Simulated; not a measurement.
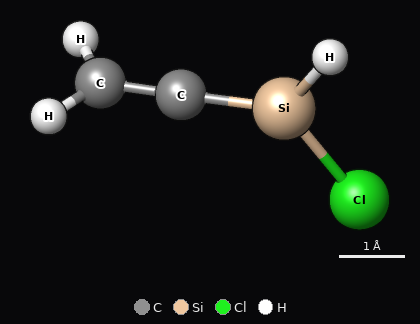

Fig. 1: The structure (ball-and-stick view, seen at a tilt).

## Single-point calculation of C2H3ClSi

- system: C2H3ClSi, SMILES C=C=[SiH]Cl
- method: RKS r2SCAN-D4/def2-TZVPP

The geometry is a minimum found at another level. The geometry comes from this level: PBE0-D4/def2-TZVP.

Log
```
Functional definition: r2SCAN
  name "r2SCAN"
  cite "Furness, Kaplan, Ning, Perdew & Sun, J. Phys. Chem. Lett. 11, 8208 (2020) doi:10.1021/acs.jpclett.0c02405"
  cite "Furness, Kaplan, Ning, Perdew & Sun, J. Phys. Chem. Lett. 11, 9248 (2020) doi:10.1021/acs.jpclett.0c03077"
  parent r2scan
  parameter k0 = 0.174
  parameter k1 = 0.065
  parameter a1 = 4.9479
  exchange = r2scan_x(k0 = k0, k1 = k1, a1 = a1)
  correlation = r2scan_c
1119 factors; their error is unknown
mean field evaluation 1: about -22508.5874 eV, gradient 6.5e1 eV
mean field evaluation 2: about -22428.5003 eV, gradient 1.5e2 eV
mean field evaluation 4: about -22519.6708 eV, gradient 1.6e1 eV
mean field evaluation 8: about -22520.4052 eV, gradient 2.0e-1 eV
mean field evaluation 16: about -22520.3744 eV, gradient 8.3e-4 eV
mean field -22520.37436831 eV, -827.6084931773 hartree, gradient 2.4e-5 eV, S^2 0.000000; 0 other end points of the search recorded, 0 dependent functions left out
reference -22520.37437952 eV, -827.6084935895 hartree; 23, 23 occupied and 165, 165 virtual orbitals, 1119 factors
Total energy: -22520.41238529 eV, -827.6098902758 hartree
```

This output came from the following input.

The input
```yaml
crystal:
  periodic: [false, false, false]
  atoms:
    - {symbol: C, position_ang: [-0.772380, 1.370318, 0.070595]}
    - {symbol: C, position_ang: [-0.095735, 0.253652, 0.032274]}
    - {symbol: Si, position_ang: [0.791282, -1.160995, -0.006793]}
    - {symbol: Cl, position_ang: [0.057752, -2.894400, -0.765207]}
    - {symbol: H, position_ang: [-0.745523, 2.092252, -0.745984]}
    - {symbol: H, position_ang: [-1.398647, 1.639314, 0.921562]}
    - {symbol: H, position_ang: [2.163251, -1.300131, 0.493552]}
basis:
  gaussian: {orbitals: def2-TZVPP}
hamiltonian: {xc: r2scan, dispersion: d4}
```

Command:
```bash
dft run in.yaml --threads 2 --pin off --events-out ev --progress --plain --max-ram 4352MiB
```

Key numbers

| quantity | value |
| --- | --- |
| outcome | converged |
| total energy | −22520.4124 eV |
| mean-field energy | −22520.3744 eV |
| dispersion energy | −0.0380 eV |
| SCF solution under orbital rotations | stable |
| hardware | 2 threads of AMD EPYC, 31 GiB of memory available, shared host |
| wall time | 1.4 s (CPU time 2.5 s) |
| peak memory | 0.23 GiB |
